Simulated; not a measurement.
**IrSe2: from a guess to a relaxed structure**

Where does this trial cell of IrSe2 go when cell and atoms are let free?

Method: DFT PBE, scalar-relativistic, plane waves, PAW.

## (1) The structure to begin with

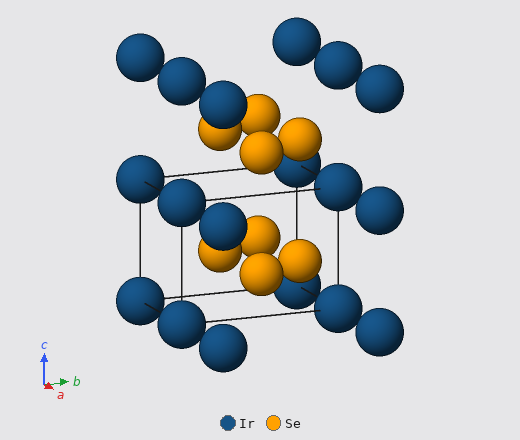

Start, viewed slightly off an axis; iridium blue, selenium orange. 2×1×2 cells are drawn. Atoms on the faces are drawn again on the opposite ones.

As a file:

```
CELL_PARAMETERS angstrom
5.04136 0.00000 0.00000
-2.52068 4.36595 0.00000
0.00000 0.00000 2.95714
ATOMIC_POSITIONS crystal
Ir 0.00000 0.00000 0.00000
Se 0.66667 0.33333 0.50000
Se 0.33333 0.66667 0.50000
```

The cell is invented: species swapped into a database cell of NbAu2 (P6/mmm, No. 191), with Ir on the Nb sites and Se on the Au sites. The dimensions are guesses.

## (2) The guess as it stands, on a coarse mesh

Contents of input.yaml:

```yaml
crystal:
  lattice:
    - [5.04136151, 0.0, 0.0]
    - [-2.52068075, 4.36594714, 0.0]
    - [0.0, 0.0, 2.95713512]
  atoms:
    - { symbol: Ir, position: [0.0, 0.0, 0.0], spin: 1.0 }
    - { symbol: Se, position: [0.66666667, 0.33333333, 0.5] }
    - { symbol: Se, position: [0.33333333, 0.66666667, 0.5] }
basis:
  ecutwfc: 420
kpoints:
  mp_grid: { grid: [6, 6, 6] }
hamiltonian:
  xc: pbe
scf:
  occupations: { method: gaussian, width: 0.1 }
  lower_state_search: "off"
output:
  forces: true
  stress: true
  eigenvalues: true
  populations: true
magnetization:
  spin_polarized: true
```

Run with:

```bash
> dft run input.yaml --threads 1 --pin off --max-ram 2048MiB --backend cpu --events-out ev --progress --plain --runs-dir out
```

The program printed, shortened:

```text
[...]
SCF converged after 19 iterations
Magnetization: 0.3529 μB (24.6764 up, 24.3236 down)
Absolute magnetization: 0.4894 μB (∫|ρ↑−ρ↓|, with the PAW one-centre terms)
Spin contamination: 0.0200 ħ² per cell (⟨S²⟩ above its minimum at these occupations)
Per-site moments (μB) at R_I (Å): [(0.3937164568036967, 1.219818237), (-0.026406026116029543, 1.2006354631316483), (-0.026406026116029584, 1.2006354631316483)]
Free energy (F): -22869.696875 eV
[...]
E sigma→0 (E₀):  -22869.688373 eV
Entropy (-TS):   -0.017005 eV (-5.668 meV/atom)
Fermi energy:    11.721123 eV
[...]
--- Forces (eV/Å), atoms counted from 1 ---
  atom   1  Ir    -0.00000000    -0.00000000     0.00000000
  atom   2  Se     0.00000000     0.00000000     0.00000000
  atom   3  Se     0.00000000    -0.00000000     0.00000000
[...]
--- Stress (GPa, compression-positive) ---
      -14.481789      -0.000000       0.000000
       -0.000000     -14.481789       0.000000
        0.000000       0.000000     -12.805787
  P = ⅓ Tr σ = -13.9231 GPa (-139.231 kbar)
--- Band table (eV; the first three rows and the last of 56) ---
[...]
--- Löwdin populations: 3 sites ---
  site symbol       q [e]    m [muB]
     0     Ir     16.8380     0.4269
     1     Se     15.9756    -0.0348
     2     Se     15.9756    -0.0348
  spilling = 0.004303 (of n_electrons = 49.000000)
```

Wall time 13 s (1 thread of AMD EPYC 7R43 (Zen 3), shared host); peak memory 0.43 GiB.

Per atom:

```
atom  moment in the atom's sphere (μB)  Löwdin electrons
 Ir1                              0.39             16.84
 Se2                             -0.03             15.98
 Se3                             -0.03             15.98
```

The Löwdin counts miss 0.21 of the 49 electrons, which the atomic orbitals do not span, so they are no charges.

Read-out: pressure -13.9 GPa, largest force 0.00 eV/Å, gap on this mesh none (metal). A cheap, loose relaxation comes first.

## (3) Rough relaxation on the coarse mesh

input.yaml, as its differences from that of step 2:

```diff
@@ -25 +25,6 @@
   spin_polarized: true
+relax:
+  adjacent_minimum: "off"
+  f_tol: 0.04
+  max_steps: 70
+  cell: { stress_tol: 0.4 }
```

Run with:

```bash
> dft run input.yaml --threads 1 --pin off --max-ram 2048MiB --backend cpu --events-out ev --progress --plain --runs-dir out
```

The program printed:

```text
Warning: RAYON_NUM_THREADS=1 ignored (pool sized by the plan → 1); use --threads N
Engine: dft, x86_64-unknown-linux-gnu
Pseudopotentials: kind: paw
Pseudopotential: Ir, paw, valence charge 17, recommended cutoff 420 eV (normal), Ir.paw
Pseudopotential: Se, paw, valence charge 16, recommended cutoff 420 eV (normal), Se.paw
Functional definition: PBE
  parameter kappa = 0.804
  parameter beta = 0.06672455060314922
  exchange = pbe_x(kappa = kappa, mu = beta*pi^2/3)
  correlation = pbe_c(beta = beta)
Crystal: 3 atoms, lattice volume = 65.087 Å³
Basis set: ecut = 420 eV, 1263 PW (Γ), exchange–correlation on 72×72×40 points (8 copies of the dense FFT grid, shifted against one another)
Bands: 30, of which v1, the nominal top of the filled ones, is band 25 counted from 1 (24 counted from 0)
Symmetry: 24 space group operations
Space group: P6/mmm (ITA 191), of the structure as read, at distance tolerance 4.0e-5 Å
Magnetic group: BNS 191.233 (UNI 1463), of the structure as read, at distance tolerance 4.0e-5 Å
k-points: 28 of 216
Non-local potential: Ir, projectors of the file, l = 0: 3, l = 1: 2, l = 2: 2, l = 3: 1
Non-local potential: Se, projectors of the file, l = 0: 2, l = 1: 2, l = 2: 3, l = 3: 1
PAW form: soft (Blöchl's): semilocal exchange-correlation on the pseudo side does not see the compensation charge
PAW one-centre angular grid: Ir, 590 points (default); XC on 64 Gauss nodes
PAW one-centre angular grid: Se, 590 points (default); XC on 64 Gauss nodes
Initial density: superposition of atomic densities (chi_scale 0.1, normalization cell)
Starting moments: Σ|m| = 1 μB on 1 of 3 sites
Initial wavefunctions: pseudopotential atomic-orbital guess
Functional: x = pbe(κ = 0.804, μ = 0.2195149727645171), c = pbe(β = 0.06672455060314922)
SCF iter   1: F=—  HF=-22870.903232 eV  |F-HF|=—  |Δ(HF+E_count)|=         —  Δρ=5.91e-2 (↑2.60e-2 ↓5.91e-2)  dr2=1.10e1  dr2_m=3.21e-1  M=0.174 μB ∫|m|=0.264 μB  β_m=0.30  ethr=3.10e-3  ⟨swp⟩=5.0  Hψ=5981  notcnv=0
preconditioner: auto → Kerker (q_TF=auto, 2.602 Å⁻¹)  [metal: Δε(μ)=0.012 eV  Ē_g=7.741 eV  σ=0.100 eV  W_gap=0.07  n_scr=26 (ndim 8)  ℏωp=21.1 eV  f_vac=0.000  D(μ)=1.92/eV (n_scr^D=8)]
spin=Collinear: Kerker preconditioning applied to the charge; magnetization (m = ρ↑ − ρ↓) channel mixes plain (no charge-response kernel on spin).
SCF iter   2: F=—  HF=-22869.798446 eV  |F-HF|=—  |Δ(HF+E_count)|=    1.10e0  Δρ=1.91e-2 (↑1.42e-2 ↓1.91e-2)  dr2=9.74e-1  dr2_m=1.02e-1  M=0.313 μB ∫|m|=0.437 μB  β_m=0.30  ethr=3.10e-3  ⟨swp⟩=2.0  Hψ=2548  notcnv=0  defer=64
SCF iter   3: F=—  HF=-22869.721273 eV  |F-HF|=—  |Δ(HF+E_count)|=   7.72e-2  Δρ=1.26e-2 (↑1.26e-2 ↓5.97e-3)  dr2=1.24e-1  dr2_m=3.32e-2  M=0.429 μB ∫|m|=0.537 μB  β_m=0.30  ethr=1.99e-3  ⟨swp⟩=1.9  Hψ=1961  notcnv=0  defer=54
SCF iter   4: F=—  HF=-22869.722548 eV  |F-HF|=—  |Δ(HF+E_count)|=   1.28e-3  Δρ=1.26e-2 (↑5.07e-3 ↓1.26e-2)  dr2=3.65e-1  dr2_m=2.79e-2  M=0.329 μB ∫|m|=0.454 μB  β_m=0.30  ethr=2.52e-4  ⟨swp⟩=2.2  Hψ=2918  notcnv=0  defer=39
SCF iter   5: F=—  HF=-22869.701065 eV  |F-HF|=—  |Δ(HF+E_count)|=   2.15e-2  Δρ=5.36e-3 (↑5.36e-3 ↓5.27e-3)  dr2=1.03e-1  dr2_m=6.70e-3  M=0.442 μB ∫|m|=0.555 μB  β_m=1.00  ethr=2.52e-4  ⟨swp⟩=2.0  Hψ=2249  notcnv=0  defer=41
SCF iter   6: F=—  HF=-22869.698963 eV  |F-HF|=—  |Δ(HF+E_count)|=   2.10e-3  Δρ=3.15e-3 (↑1.30e-3 ↓3.15e-3)  dr2=3.21e-2  dr2_m=1.01e-3  M=0.376 μB ∫|m|=0.520 μB  β_m=0.30  ethr=2.10e-4  ⟨swp⟩=1.2  Hψ=1977  notcnv=0  defer=40
SCF iter   7: F=—  HF=-22869.696716 eV  |F-HF|=—  |Δ(HF+E_count)|=   2.25e-3  Δρ=1.00e-3 (↑6.56e-4 ↓1.00e-3)  dr2=1.02e-3  dr2_m=3.21e-4  M=0.388 μB ∫|m|=0.529 μB  β_m=1.00  ethr=6.55e-5  ⟨swp⟩=1.0  Hψ=1649  notcnv=0  defer=40
SCF iter   8: F=—  HF=-22869.696871 eV  |F-HF|=—  |Δ(HF+E_count)|=   1.54e-4  Δρ=8.25e-4 (↑3.68e-4 ↓8.25e-4)  dr2=2.06e-3  dr2_m=8.01e-5  M=0.372 μB ∫|m|=0.517 μB  β_m=0.30  ethr=2.08e-6  ⟨swp⟩=2.2  Hψ=2756  notcnv=0  defer=40
SCF iter   9: F=—  HF=-22869.696781 eV  |F-HF|=—  |Δ(HF+E_count)|=   9.00e-5  Δρ=2.77e-4 (↑2.77e-4 ↓2.50e-4)  dr2=2.95e-5  dr2_m=3.71e-5  M=0.375 μB ∫|m|=0.520 μB  β_m=1.00  ethr=2.08e-6  ⟨swp⟩=1.9  Hψ=2284  notcnv=0  defer=40
SCF iter  10: F=—  HF=-22869.696808 eV  |F-HF|=—  |Δ(HF+E_count)|=   2.72e-5  Δρ=1.93e-4 (↑1.36e-4 ↓1.93e-4)  dr2=5.49e-6  dr2_m=1.52e-5  M=0.369 μB ∫|m|=0.514 μB  β_m=0.30  ethr=6.02e-8  ⟨swp⟩=2.0  Hψ=2967  notcnv=0  defer=40
SCF iter  11: F=—  HF=-22869.696828 eV  |F-HF|=—  |Δ(HF+E_count)|=   1.98e-5  Δρ=1.73e-4 (↑1.49e-4 ↓1.73e-4)  dr2=2.72e-6  dr2_m=1.51e-5  M=0.368 μB ∫|m|=0.512 μB  β_m=0.30  ethr=1.12e-8  ⟨swp⟩=2.1  Hψ=3019  notcnv=0  defer=40
Mixer restart at iter 11: flushing history
spin-set hold released at iteration 11 (site moments contracting): the magnetisation degrees of freedom join the quasi-Newton model from the next iteration; the mixer history was flushed
SCF iter  12: F=—  HF=-22869.696832 eV  |F-HF|=—  |Δ(HF+E_count)|=   4.75e-6  Δρ=1.64e-4 (↑1.47e-4 ↓1.64e-4)  dr2=1.54e-6  dr2_m=1.43e-5  M=0.366 μB ∫|m|=0.511 μB  β_m=0.65  ethr=5.56e-9  ⟨swp⟩=2.0  Hψ=2962  notcnv=0  defer=40
SCF iter  13: F=—  HF=-22869.696864 eV  |F-HF|=—  |Δ(HF+E_count)|=   3.21e-5  Δρ=1.10e-4 (↑1.05e-4 ↓1.10e-4)  dr2=1.76e-7  dr2_m=6.94e-6  M=0.360 μB ∫|m|=0.503 μB  β_m=0.82  ethr=3.14e-9  ⟨swp⟩=2.2  Hψ=3041  notcnv=0  defer=40
SCF iter  14: F=—  HF=-22869.696872 eV  |F-HF|=—  |Δ(HF+E_count)|=   7.72e-6  Δρ=6.43e-5 (↑5.12e-5 ↓6.43e-5)  dr2=7.23e-7  dr2_m=1.96e-6  M=0.357 μB ∫|m|=0.498 μB  β_m=0.91  ethr=2.04e-10  ⟨swp⟩=7.3  Hψ=7733  notcnv=0
SCF iter  15: F=—  HF=-22869.696875 eV  |F-HF|=—  |Δ(HF+E_count)|=   3.12e-6  Δρ=3.31e-5 (↑3.31e-5 ↓3.18e-5)  dr2=6.33e-6  dr2_m=2.62e-8  M=0.354 μB ∫|m|=0.493 μB  β_m=0.67  ethr=3.58e-10  ⟨swp⟩=2.6  Hψ=3298  notcnv=0
iter 16 did not close the SCF: its close was put off for a magnetic moment that had not settled (scf_convergence_deferred on its scf_iter line)
SCF iter  16: F=-22869.696875 eV  HF=-22869.696875 eV  |F-HF|=2.51e-8  |Δ(HF+E_count)|=   5.03e-7  Δρ=1.54e-5 (↑6.80e-6 ↓1.54e-5)  dr2=9.75e-8  dr2_m=7.10e-8  M=0.353 μB ∫|m|=0.493 μB  β_m=0.84  ethr=2.04e-10  ⟨swp⟩=2.5  Hψ=6674  notcnv=0
iter 17 did not close the SCF: its close was put off for a magnetic moment that had not settled (scf_convergence_deferred on its scf_iter line)
SCF iter  17: F=-22869.696875 eV  HF=-22869.696875 eV  |F-HF|=6.44e-9  |Δ(HF+E_count)|=   8.10e-8  Δρ=8.03e-6 (↑3.92e-6 ↓8.03e-6)  dr2=2.55e-8  dr2_m=2.06e-8  M=0.353 μB ∫|m|=0.492 μB  β_m=0.92  ethr=1.99e-10  ⟨swp⟩=2.4  Hψ=5307  notcnv=0
iter 18 did not close the SCF: its close was put off for a magnetic moment that had not settled (scf_convergence_deferred on its scf_iter line)
SCF iter  18: F=-22869.696875 eV  HF=-22869.696875 eV  |F-HF|=3.27e-11  |Δ(HF+E_count)|=   2.92e-8  Δρ=9.14e-7 (↑6.27e-7 ↓9.14e-7)  dr2=4.30e-10  dr2_m=3.08e-10  M=0.353 μB ∫|m|=0.492 μB  β_m=0.96  ethr=5.21e-11  ⟨swp⟩=1.6  Hψ=4999  notcnv=0
SCF iter  19: F=-22869.696875 eV  HF=-22869.696875 eV  |F-HF|=0.00e0  |Δ(HF+E_count)|=  6.26e-10  Δρ=1.54e-7 (↑1.54e-7 ↓1.42e-7)  dr2=2.29e-11  dr2_m=5.35e-12  M=0.353 μB ∫|m|=0.492 μB  ethr=1.00e-12  ⟨swp⟩=1.0  Hψ=4602  notcnv=0
SCF 1 converged in 19 iterations: F = -22869.696875 eV  dr2 = 2.29e-11
relax step   1: F+E_penalty+E_count = -22869.69687492 eV  Δ(F+E_penalty+E_count) = +0.000e0 eV  max|allowed force component| = 4.626e-18 eV/Å  Δτ_max = 0.0000 Å  P = -13.923 GPa  Ω = 65.087 Å³  (19 SCF iters, dr2 threshold 1.00e-7 eV, accepted)
[... 25 lines left out ...]
relax step   2: F+E_penalty+E_count = -22870.25677931 eV  Δ(F+E_penalty+E_count) = -5.599e-1 eV  max|allowed force component| = 2.930e-17 eV/Å  Δτ_max = 0.0000 Å  P = -5.012 GPa  Ω = 56.414 Å³  energy of the carried Pulay correction = +1.112e-3 eV  (13 SCF iters, dr2 threshold 3.00e-7 eV, accepted)
[... 19 lines left out ...]
relax step   3: F+E_penalty+E_count = -22870.33462849 eV  Δ(F+E_penalty+E_count) = -7.785e-2 eV  max|allowed force component| = 1.812e-17 eV/Å  Δτ_max = 0.0000 Å  P = +4.562 GPa  Ω = 51.575 Å³  energy of the carried Pulay correction = +1.800e-3 eV  (11 SCF iters, dr2 threshold 3.00e-7 eV, accepted)
[... 18 lines left out ...]
relax step   4: F+E_penalty+E_count = -22870.35972269 eV  Δ(F+E_penalty+E_count) = -2.509e-2 eV  max|allowed force component| = 2.159e-17 eV/Å  Δτ_max = 0.0000 Å  P = -0.276 GPa  Ω = 53.550 Å³  energy of the carried Pulay correction = +1.510e-3 eV  (9 SCF iters, dr2 threshold 3.00e-7 eV, accepted)
[... 19 lines left out ...]
relax step   5: F+E_penalty+E_count = -22870.36052894 eV  Δ(F+E_penalty+E_count) = -8.063e-4 eV  max|allowed force component| = 4.125e-17 eV/Å  Δτ_max = 0.0000 Å  P = -0.000 GPa  Ω = 53.417 Å³  energy of the carried Pulay correction = +1.528e-3 eV  (9 SCF iters, dr2 threshold 3.00e-7 eV, accepted)
[... 13 lines left out ...]
relax step   6: F+E_penalty+E_count = -22870.35838550 eV  Δ(F+E_penalty+E_count) = +2.143e-3 eV  max|allowed force component| = 3.971e-17 eV/Å  Δτ_max = 0.0000 Å  P = +0.007 GPa  Ω = 53.417 Å³  stress off target by 2.97e-1 GPa  SCF on the basis re-selected at this cell (its energy is not comparable with the rows above)  (6 SCF iters)
basis re-selected at this cell: Δ(F+E_penalty+E_count) = +2.143e-3 eV, ΔP = +0.007 GPa vs the last step (what re-selecting the basis moved, of the pressure what is left beyond the Pulay correction that the steps carried, after the strain that the cell walked since its last selection, with what the two solves' SCF thresholds leave and, on support functions, any second-order correction that the steps lacked; it is no measure of the basis error at this ecutwfc). The dense FFT grid was sized anew with the basis: this SCF ran on 32×32×20 points, the steps before it on 36×36×20, so part of this shift can come from that change (see relax.cell in the input reference). This SCF's stress stands 2.97e-1 GPa from its target on what of the cell is left free (relax.cell.stress_tol is 4.00e-1 GPa) and its largest allowed force component is 3.97e-17 eV/Å (relax.f_tol is 4.00e-2 eV/Å): within both
SCF converged after 6 iterations
Magnetization: 0.0000 μB (24.5000 up, 24.5000 down)
Absolute magnetization: 0.0000 μB (∫|ρ↑−ρ↓|, with the PAW one-centre terms)
Spin contamination: 0.0000 ħ² per cell (⟨S²⟩ above its minimum at these occupations)
Per-site moments (μB) at R_I (Å): [(7.741509936929428e-7, 1.1929182832449368), (-8.46292898920052e-8, 1.0998814493267324), (-8.462928980228434e-8, 1.0998814493267324)]
Free energy (F): -22870.358385 eV
Harris-Foulkes:  -22870.358385 eV  (|F-HF|=2.55e-11)
Internal energy: -22870.345278 eV  (E = F + TS)
E sigma→0 (E₀):  -22870.351832 eV
Entropy (-TS):   -0.013107 eV (-4.369 meV/atom)
Fermi energy:    15.640271 eV
--- Per-component energies (eV) ---
  E_band       = -794.426669
  E_kinetic    = 858.691131
  E_local      = -5209.439130  (includes V_loc(G=0)·N_el)
  E_nonlocal   = -1111.496004
  E_hartree    = 2481.421565
  E_xc         = -474.489828
  E_vxc        = -493.903883  (∫ρ·V_xc dr)
  E_paw        = -13049.698404  (= ΣΔE_a)
  E_vpaw       = 198.878669  (= ΣTr[D̂ρ^β])
  E_aug_tail   = -0.001132  (compensation charges beyond the density's cutoff)
  E_ewald      = -6365.333476
  E_smearing   = -0.013107  (= −TS)
  E_closure    = 0.000000  (closes the sum)
  Σ components = -22870.358385   (vs F -22870.358385, Δ=0.00e0)
--- Forces (eV/Å), atoms counted from 1 ---
  atom   1  Ir    -0.00000000    -0.00000000     0.00000000
  atom   2  Se     0.00000000    -0.00000000    -0.00000000
  atom   3  Se    -0.00000000     0.00000000     0.00000000
  max |Σ_I F_I| component: 2.31e-18 eV/Å
--- Stress (GPa, compression-positive) ---
        0.159225      -0.000000      -0.000000
        0.000000       0.159225       0.000000
       -0.000000       0.000000      -0.297267
  P = ⅓ Tr σ = 0.0071 GPa (0.071 kbar)
--- Band table (eV; the first three rows and the last of 56) ---
  k-point 0 ↑: bands = ["-75.6060", "-33.4427", "-33.4427", "-33.4267", "-33.4267", "-33.4035", "-33.3966", "-33.3966", "-33.3881", "-33.3881", "-33.3847", "-32.5406", "-32.5406", "-32.3939", "-1.2054", "3.4256", "8.8368", "8.8368", "11.6792", "13.1278", "13.1278", "15.2908", "15.2908", "15.7412", "15.8097", "15.8097", "15.8167", "18.8450", "23.2495", "25.8907"]
[... 3 lines left out ...]
--- Relaxed structure (5 steps of the walk, 5 accepted, 1 SCFs on fresh bases) ---
  F+E_penalty+E_count = -22870.35838550 eV   max|allowed force component| = 3.971e-17 eV/Å   (the final SCF, on the basis selected at the relaxed cell)
  cell:  # Å, volume = 53.4174 Å³
    - [4.618304369785198, -2.644503149789406e-9, 0.0]
    - [-2.309152182602392, 3.9995689079649153, 0.0]
    - [0.0, 0.0, 2.891923110896816]
  atoms:
    - { symbol: Ir, position: [-1.5864954234309001e-34, 1.0292924738014062e-34, 0.0] }
    - { symbol: Se, position: [0.6666666666666666, 0.33333333333333337, 0.5] }
    - { symbol: Se, position: [0.33333333333333326, 0.6666666666666665, 0.5] }
--- Löwdin populations: 3 sites ---
  site symbol       q [e]    m [muB]
     0     Ir     16.8734     0.0000
     1     Se     15.9215    -0.0000
     2     Se     15.9215    -0.0000
  spilling = 0.005789 (of n_electrons = 49.000000)
```

Run time: 47 s. Hardware: 1 thread of AMD EPYC 7R43 (Zen 3), shared host; peak memory 0.46 GiB.

The steps of the relaxation:

| step | energy from step 1 (eV/cell) | largest force component (eV/Å) | pressure (GPa) | volume (Å³) |
| --- | --- | --- | --- | --- |
| 1 | 0.0000 | 0.0000 | -13.92 | 65.09 |
| 2 | -0.5599 | 0.0000 | -5.01 | 56.41 |
| 3 | -0.6378 | 0.0000 | 4.56 | 51.58 |
| 4 | -0.6628 | 0.0000 | -0.28 | 53.55 |
| 5 | -0.6637 | 0.0000 | 0.00 | 53.42 |
| 6 | -0.6615 | 0.0000 | 0.01 | 53.42 |

Step 1 is the start. Step 6 repeats the geometry before it on a plane-wave basis chosen anew for that cell, so its energy need not be comparable with the rows above.

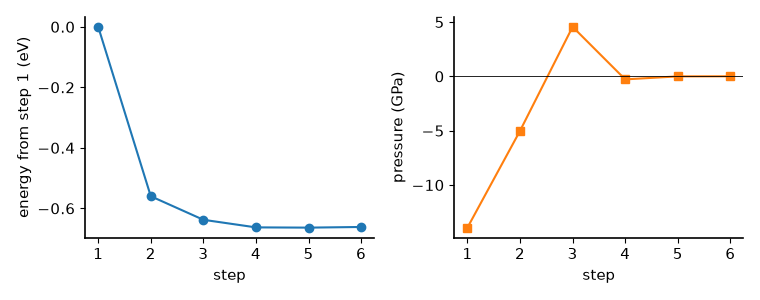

Energy and pressure along the relaxation.

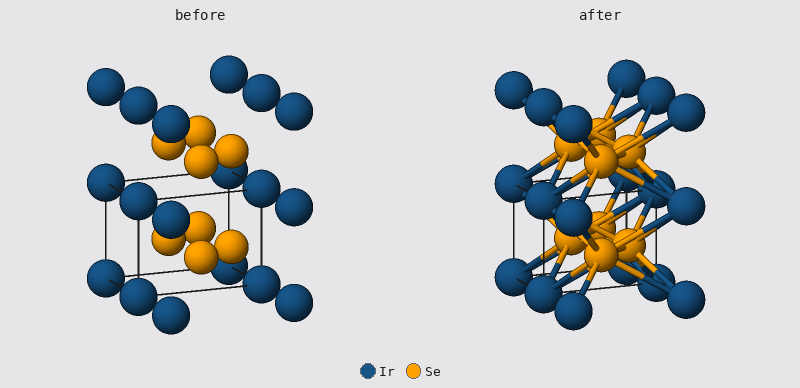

Before and after, at one scale.

|  | before | after | change |
| --- | --- | --- | --- |
| a (Å) | 5.041 | 4.618 | -8.4 % |
| b (Å) | 5.041 | 4.618 | -8.4 % |
| c (Å) | 2.957 | 2.892 | -2.2 % |
| volume (Å³/atom) | 21.70 | 17.81 | -17.9 % |
| shortest distance (Å) | 2.911 | 2.666 | -8.4 % |
| space group (0.01 Å) | P6/mmm | P6/mmm | same |

Forces and stress were held to the start's 24 operations: a distortion of lower symmetry was not tested.

Per atom:

```csv
atom,Löwdin electrons
Ir1,16.87
Se2,15.92
Se3,15.92
```

The Löwdin counts miss 0.28 of the 49 electrons, which the atomic orbitals do not span, so they are no charges.

(Part 1 of 2 ends here.)
